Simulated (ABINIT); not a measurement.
Two runs on MgO (P6_3/mmc).

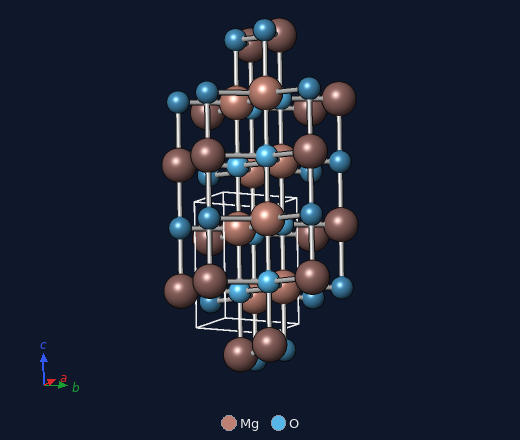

The structure (magnesium pink, oxygen blue). 2×1×2 cells are drawn. Some periodic images of atoms are drawn too.

It takes space group P6_3/mmc (No. 194, hexagonal). Conventional cell: a = 3.486 Å, b = 3.486 Å, c = 4.178 Å, α = 90.00°, β = 90.00°, γ = 120.00°. Mg has 5 O at 2.01 to 2.09 Å nearest. Nearest to O lie 5 Mg at 2.01 to 2.09 Å. Farther neighbours and most contacts between anions are not listed.

```
Mg O
1.0
     3.48638    0.00000    0.00000
    -1.74319    3.01929    0.00000
     0.00000    0.00000    4.17804
Mg O
2 2
Direct
  0.66667 0.33333 0.75000
  0.33333 0.66667 0.25000
  0.66667 0.33333 0.25000
  0.33333 0.66667 0.75000
```

The cell and positions are those that the Materials Project relaxed with its own functionals (PBE, PBE+U or r2SCAN), kept fixed. This is not the form that MgO usually takes at ambient conditions.

The first (ABINIT, G0W0 on LDA, norm-conserving files, 3×3×4 mesh, 147 bands, screening to 225.9 eV, Godby-Needs plasmon pole) moved the gap on the mesh from 3.37 eV to 5.70 eV.

Q: What gap does the second give (ABINIT, QSGW on LDA, norm-conserving files, 3×3×4 mesh, 147 bands, screening to 225.9 eV, Godby-Needs plasmon pole, carried to self-consistency)?

6.98 eV, that is +1.28 eV from the first. Updating levels and orbitals weakens the screening, and without vertex terms the gap overshoots.

The 3×3×4 mesh is coarse for this cell, which bears on the long-range parts of exchange and screening.

In the updated screening the q = 0 part is built from Kohn-Sham bands under a rigid shift, the other q from the quasiparticle levels.

Wall times in the study that this comes from, which may hold more runs than are used here (ABINIT, LDA, MgO, 4 atoms, cutoff 38 Ha), all on 4 MPI ranks of Arm Neoverse V1, shared host:

| run | k-mesh | bands | screening cutoff | frequencies | runs | wall time |
| --- | --- | --- | --- | --- | --- | --- |
| SCF | 6×6×6 | – | – | – | 1 | 20 s |
| states at fixed density | 3×3×4 | 155 | – | – | 1 | 80 s |
| screening | 3×3×4 | 147 | 8.3 Ha | plasmon pole | 1 | 57 s |
| G0W0 self-energy | 3×3×4 | 147 | 8.3 Ha | plasmon pole | 1 | 23 s |
| QSGW self-energy, one cycle | 3×3×4 | 147 | 8.3 Ha | plasmon pole | 8 | 9 to 9.5 min each |
| screening, one cycle | 3×3×4 | 147 | 8.3 Ha | plasmon pole | 14 | 11 to 47 s each |

Each time is that of one step. Some steps read the files of earlier runs, which need not all be listed here.

[Paths, hosts, dates, memory and timing lines, banners, echoed tables and standing remarks are left out of the program output.]

[Logs are printed without paths, hosts, clocks, repeated set-up lines and the standing remarks that a program may print on its own settings, such as how far it seeks lower states.]

[Runs of the session that timed out or met a known fault of the program may be left out.]

[Hosts, paths, dates, database ids (printed as entryN), source tags and the programs' standing remarks are cut or masked in the printed files.]

[G0W0 gaps are taken among the corrected bands and points alone; a level outside them can change the order at an edge.]

[Where the unnamed code stands beside ABINIT at settings called matched, ABINIT's density can come from a denser mesh and the files from another edition; pairs whose starting gaps differed by over 0.03 eV were left out, so agreement reads better than it is.]
